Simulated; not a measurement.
## Al2O3 (Corundum, R-3c): mode 17 A2g against volume, fitted and tested on a withheld row

System: Al2O3 (Corundum, R-3c), 6 O and 4 Al in the cell. From the study “Al2O3 (Corundum, R-3c): zone-centre modes under pressure”.

Method: DFT LDA, scalar-relativistic, plane waves, PAW; PAW set soft_1. Settings shared by all rows: cutoff 420 eV, 6×6×6 k-mesh. These are harmonic frequencies at zero temperature: anharmonic shifts, linewidths and thermal expansion are left out. The PAW files were made for PBE; the program adapts parts of them to the functional of the run, but their partial waves stay those of PBE, an approximation that was not tested in this session. Only the zone centre was solved, so an instability at another wavevector cannot show here.

Without the LO-TO term; each mode is tracked from rest by its pattern, and modes that stay within 0.3 cm⁻¹ of each other stand once; the 10 lowest of 18 levels; shape and atoms are relaxed in each cell where symmetry leaves them free.

Computed values, one withheld:

| volume (Å³/atom) | mode 17 A2g (cm⁻¹) |
| --- | --- |
| 7.4884 | 595.28 |
| 7.6548 | ? |
| 7.8212 | 564.30 |
| 7.9876 | 550.55 |
| 8.154 | 537.85 |
| 8.2372 | 531.90 |
| 8.3204 | 526.16 |
| 8.4868 | 515.37 |
| 8.6532 | 505.42 |
| 8.8197 | 496.18 |

**Question.** Choose a law, fit it, and give the withheld mode 17 A2g (volume = 7.6548 Å³/atom).

**Law.** A mode obeys ln ω = const − γ ln V where its Grüneisen parameter γ is constant; over this range γ drifts, so a cubic in u = ln(V/8.2372) is fitted. In symbols, ln ω = c0 + c1 u + c2 u² + c3 u³, with mode 17 A2g in cm⁻¹.

**Fit.** Least squares on 9 rows gives c0 = 6.27648, c1 = -1.0888, c2 = 1.0078 and c3 = 0.44694.

| volume (Å³/atom) | ln ω | computed | fit | computed − fit |
| --- | --- | --- | --- | --- |
| 7.4884 | 6.3890 | 595.28 | 595.270 | 0.010 |
| 7.8212 | 6.3356 | 564.30 | 564.279 | 0.021 |
| 7.9876 | 6.3109 | 550.55 | 550.553 | -0.003 |
| 8.154 | 6.2876 | 537.85 | 537.881 | -0.031 |
| 8.2372 | 6.2765 | 531.90 | 531.913 | -0.013 |
| 8.3204 | 6.2656 | 526.16 | 526.178 | -0.018 |
| 8.4868 | 6.2449 | 515.37 | 515.371 | -0.001 |
| 8.6532 | 6.2254 | 505.42 | 505.393 | 0.027 |
| 8.8197 | 6.2069 | 496.18 | 496.177 | 0.003 |

At u = 0 the slope gives γ = −c1 = 1.09, and γ changes by −2 c2 = -2.02 per unit of ln V.

**Prediction.** At volume = 7.6548 Å³/atom, the fit gives ln ω = 6.3616, so the law predicts 579.150 cm⁻¹. The computed value is 579.20 cm⁻¹, 0.050 above the prediction (under 0.1 % of it). The row lies between fitted rows, so this is an interpolation.

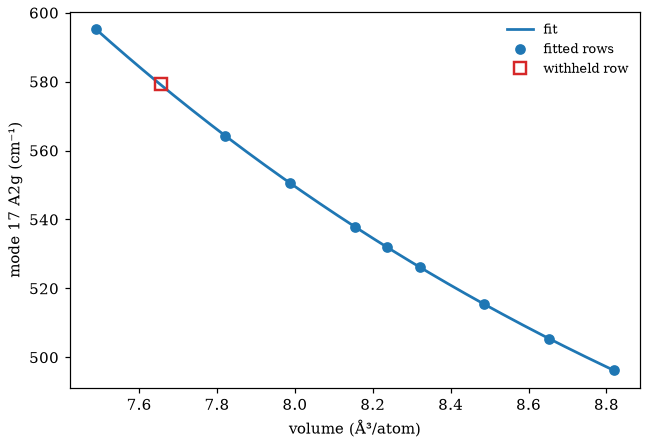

The rows, the fitted law and the withheld row.

Measured cost of this study's runs, whether or not they are used above (LDA, Al2O3, 10 atoms, k-mesh 6×6×6, cutoff 420 eV), all on 8 threads of Arm Neoverse N1, shared host:

| run | runs | wall time |
| --- | --- | --- |
| cell relaxation | 11 | 3.4 to 12 s each |
| DFPT phonons | 10 | 71 to 79 s each |

[Hosts, paths, dates, database ids (printed as entryN), source tags and the programs' standing remarks are cut or masked in the printed files.]
